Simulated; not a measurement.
# BaBiIO2: a O atom hops into a vacancy

One O atom is taken out of one cell of BaBiIO2. How high is the barrier for its neighbour O2, 2.98 Å away, to move into the hole? The program relaxes both ends, then the band.

All numbers below are computed with an electronic-structure code (DFT PBEsol, plane waves, PAW, scalar-relativistic, no spin polarisation).

## (1) Starting point

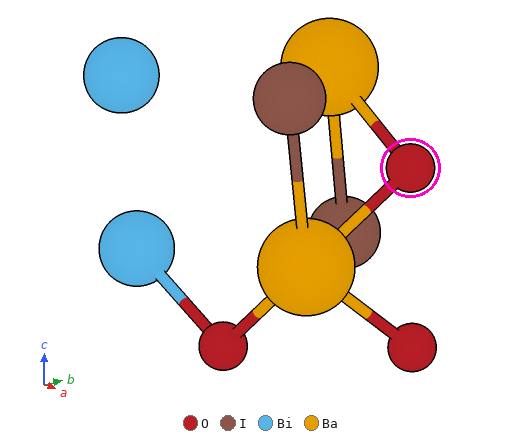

The starting structure, seen slightly off an axis (oxygen red, iodine brown, bismuth blue, barium amber). Each atom of the cell is drawn once, at its copy nearest the ringed atom. Ringed: O2.

The empty site lies at (1.49, 0.01, -2.89) Å, and O2 starts at (4.47, -0.03, -2.87) Å. All atoms were shaken by about 0.02 Å to break the symmetry.

Coordinates:

```cif
data_structure
_symmetry_space_group_name_H-M 'P 1'
_symmetry_Int_Tables_number 1
_cell_length_a 7.5561
_cell_length_b 7.5561
_cell_length_c 5.7605
_cell_angle_alpha 90.000
_cell_angle_beta 90.000
_cell_angle_gamma 133.330
_cell_volume 239.25
loop_
_atom_site_label
_atom_site_type_symbol
_atom_site_fract_x
_atom_site_fract_y
_atom_site_fract_z
_atom_site_occupancy
O1 O 0.25163 0.25099 0.00291 1
O2 O 0.74509 0.74941 0.49877 1
O3 O 0.75182 0.75239 0.00603 1
I1 I 0.74901 0.25383 0.74990 1
I2 I 0.25154 0.74513 0.25531 1
Bi1 Bi 0.06952 0.93398 0.76082 1
Bi2 Bi 0.93134 0.07115 0.24958 1
Ba1 Ba 0.39825 0.60611 0.74669 1
Ba2 Ba 0.60513 0.39931 0.25004 1
```

## (2) Relaxing the ends and the band

crystal.atoms is the first end and neb.final_atoms the second, which differs in O2 alone.

Contents of input.yaml:

```yaml
crystal:
  lattice:
    - [2.99305595, 6.93807904, 0.0]
    - [2.99305595, -6.93807904, 0.0]
    - [0.0, 0.0, -5.76048974]
  atoms:
    - { symbol: O, position: [0.25163399, 0.2509917, 0.00291321] }
    - { symbol: O, position: [0.74508619, 0.74941273, 0.49877212] }
    - { symbol: O, position: [0.75181546, 0.75239338, 0.00603483] }
    - { symbol: I, position: [0.74900501, 0.25382949, 0.74989834] }
    - { symbol: I, position: [0.25154306, 0.74513264, 0.25531026] }
    - { symbol: Bi, position: [0.06951694, 0.9339842, 0.76081573] }
    - { symbol: Bi, position: [0.93133708, 0.07115359, 0.24957574] }
    - { symbol: Ba, position: [0.39824955, 0.60611385, 0.74668783] }
    - { symbol: Ba, position: [0.60513227, 0.39931005, 0.25003649] }
kpoints:
  mp_grid: { grid: [3, 3, 3] }
magnetization:
  spin_polarized: false
scf:
  occupations: { method: gaussian, width: 0.1 }
hamiltonian:
  pseudopotentials: { kind: paw }
  xc: pbesol
basis:
  ecutwfc: 420
neb:
  images: 5
  relax_end_points: true
  climbing: true
  f_tol: 0.05
  max_iterations: 40
  order_check: false
  final_atoms:
    - { symbol: O, position: [0.25163399, 0.2509917, 0.00291321] }
    - { symbol: O, position: [0.25021843, 0.24824724, 0.50105236] }
    - { symbol: O, position: [0.75181546, 0.75239338, 0.00603483] }
    - { symbol: I, position: [0.74900501, 0.25382949, 0.74989834] }
    - { symbol: I, position: [0.25154306, 0.74513264, 0.25531026] }
    - { symbol: Bi, position: [0.06951694, 0.9339842, 0.76081573] }
    - { symbol: Bi, position: [0.93133708, 0.07115359, 0.24957574] }
    - { symbol: Ba, position: [0.39824955, 0.60611385, 0.74668783] }
    - { symbol: Ba, position: [0.60513227, 0.39931005, 0.25003649] }
```

Started as:

```bash
dft run input.yaml --threads 4 --pin off --max-ram 8192MiB --backend cpu --events-out ev --progress --plain --runs-dir out
```

What it wrote, cut to the lines that bear on the results:

```text
Warning: neb: disabling space-group detection — the band's intermediate images generally break the endpoint symmetry, so no spatial operation reduces the k-mesh or symmetrises the density, except that a semilocal band can use its path's symmetry ahead of convergence; time reversal is [...]
Warning: RAYON_NUM_THREADS=4 ignored (pool sized by the plan → 4); use --threads N
[...]
Pseudopotentials: kind: paw
Pseudopotential: O, paw, valence charge 6, recommended cutoff 420 eV (normal), O.paw
Pseudopotential: I, paw, valence charge 17, recommended cutoff 420 eV (normal), I.paw
Pseudopotential: Bi, paw, valence charge 15, recommended cutoff 420 eV (normal), Bi.paw
Pseudopotential: Ba, paw, valence charge 10, recommended cutoff 420 eV (normal), Ba.paw
Functional definition: PBEsol
[...]
parallel-image band execution: 4 concurrent image workers
NEB image 0
Crystal: 9 atoms, lattice volume = 239.245 Å³
Basis set: ecut = 420 eV, 4639 PW (Γ), exchange–correlation on 108×108×80 points (8 copies of the dense FFT grid, shifted against one another)
Bands: 62, of which v1, the nominal top of the filled ones, is band 51 counted from 1 (50 counted from 0)
Symmetry: 1 space group operations
k-points: 14 of 27 (time reversal used)
[...]
SCF iter   1: F=—  HF=-52763.400564 eV  |F-HF|=—  |Δ(HF+E_count)|=         —  Δρ=9.01e-3  dr2=1.66e-1  ethr=1.77e-3  ⟨swp⟩=9.6  Hψ=4292  notcnv=0
[...]
NSCF: frozen V_eff on 14 k-points
NEB image 6
[...]
NSCF: frozen V_eff on 14 k-points
NEB end point (image 0): max|allowed force component| = 1.630e0 eV/Å (the criterion of neb.relax_end_points is 1.000e-2)
NEB end point (image 6): max|allowed force component| = 1.589e0 eV/Å (the criterion of neb.relax_end_points is 1.000e-2)
NEB image 0, for its relaxation
[...]
NEB image 0, for its relaxation
[...]
NEB image 0, for its relaxation
SCF iter   1: F=—  HF=-52763.811907 eV  |F-HF|=—  |Δ(HF+E_count)|=         —  Δρ=6.13e-3  dr2=1.63e-1  ethr=6.23e-4  ⟨swp⟩=7.1  Hψ=2796  notcnv=0  defer=74
[...]
```

## (3) The log goes on

Output, continued, cut to the lines that bear on the results:

```text
SCF iter   2: F=—  HF=-52763.774993 eV  |F-HF|=—  |Δ(HF+E_count)|=   3.69e-2  Δρ=2.41e-3  dr2=2.73e-2  ethr=1.60e-4  ⟨swp⟩=2.1  Hψ=1728  notcnv=0  defer=79
[...]
NEB image 0, for its relaxation
[...]
NEB image 0, for its relaxation
[...]
NEB image 0, for its relaxation
[...]
NEB image 0
[...]
NSCF: frozen V_eff on 14 k-points
NEB end point (image 0): relaxed in 38 SCF iterations, 0.416879 eV lower, largest move of an atom 0.193 Å; not tested for a saddle point
NEB image 6, for its relaxation
[...]
NEB image 6, for its relaxation
[...]
NEB image 6, for its relaxation
[...]
NEB image 6, for its relaxation
[...]
NEB image 6, for its relaxation
[...]
SCF iter   3: F=—  HF=-52763.780619 eV  |F-HF|=—  |Δ(HF+E_count)|=   9.74e-5  Δρ=8.44e-5  dr2=2.28e-5  ethr=4.31e-7  ⟨swp⟩=2.0  Hψ=1437  notcnv=0  defer=74
```

## (4) More of the same log

The log, continued, cut to the lines that bear on the results:

```text
SCF iter   4: F=—  HF=-52763.780581 eV  |F-HF|=—  |Δ(HF+E_count)|=   3.72e-5  Δρ=1.65e-5  dr2=7.93e-7  ethr=2.24e-8  ⟨swp⟩=2.0  Hψ=1095  notcnv=0  defer=74
[...]
NEB image 6, for its relaxation
[...]
NEB image 6
[...]
NSCF: frozen V_eff on 14 k-points
NEB end point (image 6): relaxed in 38 SCF iterations, 0.416136 eV lower, largest move of an atom 0.199 Å; not tested for a saddle point
NEB image 1
[...]
NEB image 2
[...]
NEB image 3
[...]
NEB image 4
[...]
NEB image 5
[...]
SCF iter   7: F=-52763.230388 eV  HF=-52763.230388 eV  |F-HF|=3.80e-9  |Δ(HF+E_count)|=   1.23e-7  Δρ=2.81e-6  dr2=2.08e-8  ethr=9.80e-11  ⟨swp⟩=5.3  Hψ=3797  notcnv=0
[...]
NEB iter   1: max|band force component| = 1.823e0 eV/Å  barrier→ = 1.9238 eV  barrier← = 1.9238 eV  Δτ_max = 0.2000 Å  (61 SCF iters)
[...]
      6    2.8525      0.000003                                 —
  climbing-image geometry (image 3):
  cell:  # Å, volume = 239.2453 Å³
    - [2.99305595, 6.93807904, 0.0]
    - [2.99305595, -6.93807904, 0.0]
    - [0.0, 0.0, -5.76048974]
  atoms:
    - { symbol: O, position: [0.22493280777357544, 0.22557563483661075, 0.002347209955956053] }
    - { symbol: O, position: [0.5006426580770568, 0.5013279949753101, 0.5023200628218633] }
    - { symbol: O, position: [0.7763754075444923, 0.7770157577183351, 0.0023499728625847173] }
    - { symbol: I, position: [0.7638218590265227, 0.23814192797401712, 0.722919911859818] }
    - { symbol: I, position: [0.23748546603031695, 0.7644750400600129, 0.2818001577932738] }
    - { symbol: Bi, position: [0.06506390419729213, 0.9368902940465998, 0.7462615917045426] }
    - { symbol: Bi, position: [0.9362556890607452, 0.06570181693295729, 0.2584590565436165] }
    - { symbol: Ba, position: [0.38235024213792085, 0.6196101346810096, 0.7844069892701291] }
    - { symbol: Ba, position: [0.6189576361520773, 0.38300028377514683, 0.2203197171882165] }
```

Run time: 5.2 min. Hardware: 4 threads of Arm Neoverse V1, shared host; peak memory 1.7 GiB.

## (5) The band, image by image

Images 0 and 6 are the ends. Energies count from image 0; the path length is the program's own measure over all atoms.

| image | path (Å) | energy (eV) | O2 x y z (Å) | band force (eV/Å) |
| --- | --- | --- | --- | --- |
| 0 | 0.000 | 0.0000 | 4.40 -0.01 -2.89 | - |
| 1 | 0.475 | 0.3239 | 3.99 -0.01 -2.89 | 0.016 |
| 2 | 0.951 | 1.0999 | 3.50 -0.01 -2.89 | 0.038 |
| 3* | 1.427 | 1.4620 | 3.00 0.00 -2.89 | 0.036 |
| 4 | 1.902 | 1.1006 | 2.50 0.00 -2.89 | 0.038 |
| 5 | 2.377 | 0.3253 | 2.01 0.00 -2.89 | 0.015 |
| 6 | 2.852 | 0.0000 | 1.60 0.00 -2.89 | - |

The star marks the climbing image.

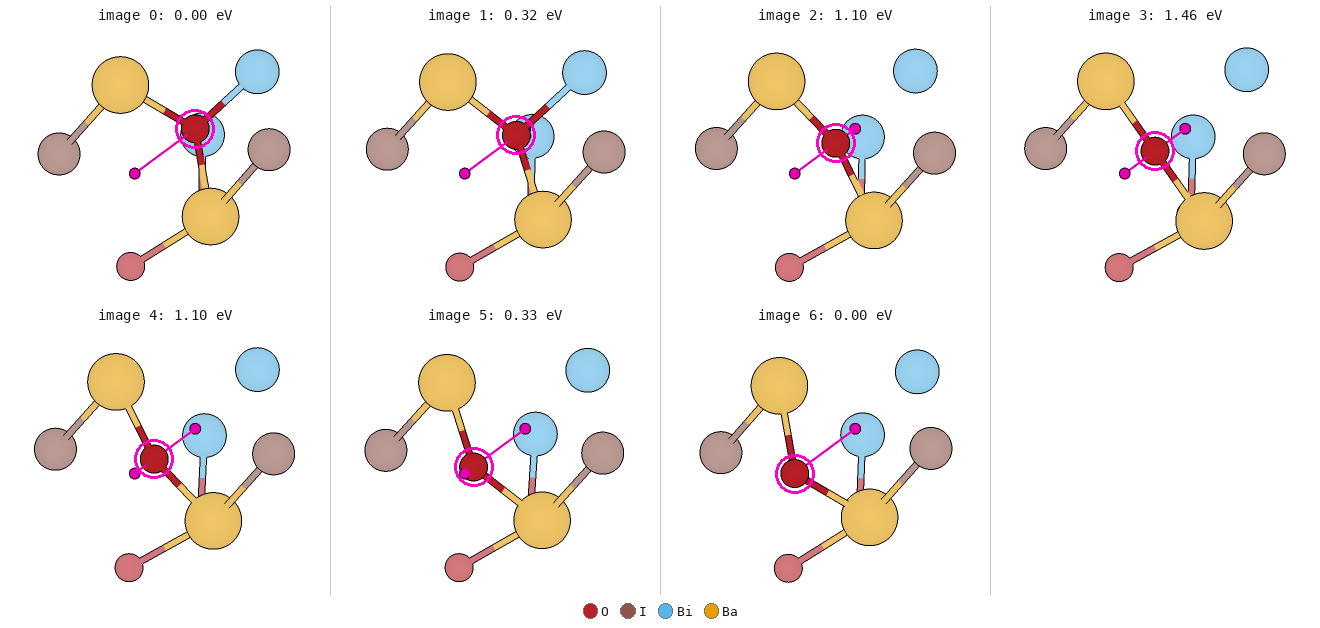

Snapshots along the band, viewed from a free direction. Ringed: O2. The magenta line is the track of the ringed atom over the whole band, with dots at its ends. Each atom of the cell is drawn once, at its copy nearest the ringed atom; the others are paled. Sticks join atoms closer than a bonding distance in each image.

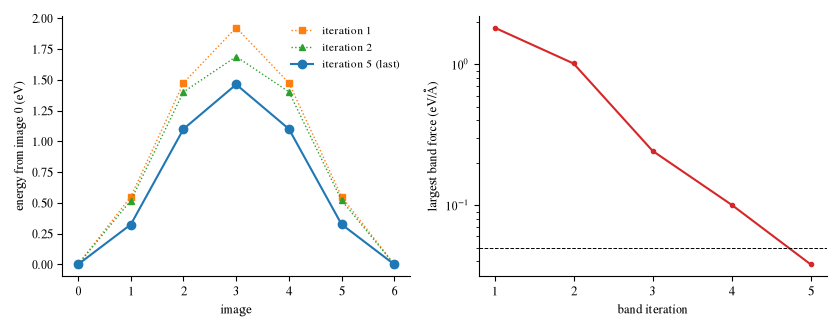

Left: energy of each image for early iterations and the last one (lines only join the points; early values far above the last band run off the scale). Right: the largest band force by iteration, with the threshold dashed.

How the highest energy settled:

```csv
iteration,highest image above image 0 (eV),largest band force (eV/Å)
1,1.9238,1.823
2,1.6886,1.015
3,1.4841,0.243
4,1.4653,0.101
5,1.4620,0.038
```

The band as a trajectory file:

```xyz
9
Lattice="2.993 6.938 0.000 2.993 -6.938 0.000 0.000 0.000 -5.760" Properties=species:S:1:pos:R:3 pbc="T T T" image=0 dE=0.0000
O     1.421   -0.007   -0.013
O     4.396   -0.007   -2.893
O     4.694   -0.007   -0.013
I     2.959    3.502   -4.262
I     2.959   -3.516   -1.524
Bi    3.002   -6.030   -4.239
Bi    3.002    6.017   -1.547
Ba    3.025   -1.512   -4.439
Ba    3.024    1.498   -1.347
9
Lattice="2.993 6.938 0.000 2.993 -6.938 0.000 0.000 0.000 -5.760" Properties=species:S:1:pos:R:3 pbc="T T T" image=1 dE=0.3239
O     1.377   -0.006   -0.013
O     3.989   -0.006   -2.893
O     4.655   -0.006   -0.013
I     3.033    3.616   -4.192
I     3.033   -3.628   -1.594
Bi    2.926   -6.070   -4.238
Bi    2.926    6.058   -1.548
Ba    3.022   -1.595   -4.504
Ba    3.022    1.583   -1.283
9
Lattice="2.993 6.938 0.000 2.993 -6.938 0.000 0.000 0.000 -5.760" Properties=species:S:1:pos:R:3 pbc="T T T" image=2 dE=1.0999
O     1.359   -0.005   -0.013
O     3.495   -0.006   -2.893
O     4.656   -0.005   -0.013
I     3.021    3.639   -4.172
I     3.021   -3.650   -1.615
Bi    2.954   -6.059   -4.278
Bi    2.954    6.048   -1.509
Ba    3.014   -1.632   -4.514
Ba    3.014    1.621   -1.273
9
Lattice="2.993 6.938 0.000 2.993 -6.938 0.000 0.000 0.000 -5.760" Properties=species:S:1:pos:R:3 pbc="T T T" image=3 dE=1.4620
O     1.348   -0.004   -0.014
O     2.999   -0.005   -2.894
O     4.649   -0.004   -0.014
I     2.999    3.647   -4.164
I     2.999   -3.656   -1.623
Bi    2.999   -6.049   -4.299
Bi    2.999    6.040   -1.489
Ba    2.999   -1.646   -4.519
Ba    2.999    1.637   -1.269
9
Lattice="2.993 6.938 0.000 2.993 -6.938 0.000 0.000 0.000 -5.760" Properties=species:S:1:pos:R:3 pbc="T T T" image=4 dE=1.1006
O     1.342   -0.004   -0.014
O     2.503   -0.004   -2.894
O     4.639   -0.004   -0.014
I     2.977    3.641   -4.172
I     2.977   -3.648   -1.616
Bi    3.044   -6.057   -4.278
Bi    3.044    6.050   -1.510
Ba    2.984   -1.631   -4.515
Ba    2.984    1.623   -1.274
9
Lattice="2.993 6.938 0.000 2.993 -6.938 0.000 0.000 0.000 -5.760" Properties=species:S:1:pos:R:3 pbc="T T T" image=5 dE=0.3253
O     1.343   -0.003   -0.014
O     2.010   -0.003   -2.894
O     4.621   -0.003   -0.014
I     2.964    3.619   -4.193
I     2.964   -3.625   -1.596
Bi    3.071   -6.067   -4.239
Bi    3.072    6.061   -1.549
Ba    2.975   -1.592   -4.505
Ba    2.975    1.586   -1.284
9
Lattice="2.993 6.938 0.000 2.993 -6.938 0.000 0.000 0.000 -5.760" Properties=species:S:1:pos:R:3 pbc="T T T" image=6 dE=0.0000
O     1.306   -0.002   -0.014
O     1.602   -0.002   -2.894
O     4.578   -0.002   -0.015
I     3.038    3.507   -4.264
I     3.038   -3.511   -1.525
Bi    2.996   -6.026   -4.241
Bi    2.996    6.022   -1.548
Ba    2.973   -1.508   -4.440
Ba    2.973    1.504   -1.349
```

## (6) Outcome

```
                    quantity                                                                   value
      relaxation of the ends  0.417 eV lower, moves up to 0.19 Å; 0.416 eV lower, moves up to 0.20 Å
            barrier forwards                                                                 1.46 eV
           barrier backwards                                                                 1.46 eV
second end relative to first                                                                0.000 eV
               highest image                                                   3 of 0 to 6, climbing
             band iterations                                                                       5
```

In words: The top lies 1.46 eV above the first end, or 57 kT at room temperature, which at an assumed attempt frequency of 10^13 s⁻¹ means a rate near 10^-12 s⁻¹. The ends differ by 1 meV at most, as they were set up to be equivalent. The input switches the test of curvatures off, so the top was not shown to be a first-order saddle. The cell of 9 atoms is small, so the barrier is not converged with size. The vacancy is neutral; in an ionic crystal a charged one is often the stable form, and its barrier can differ.
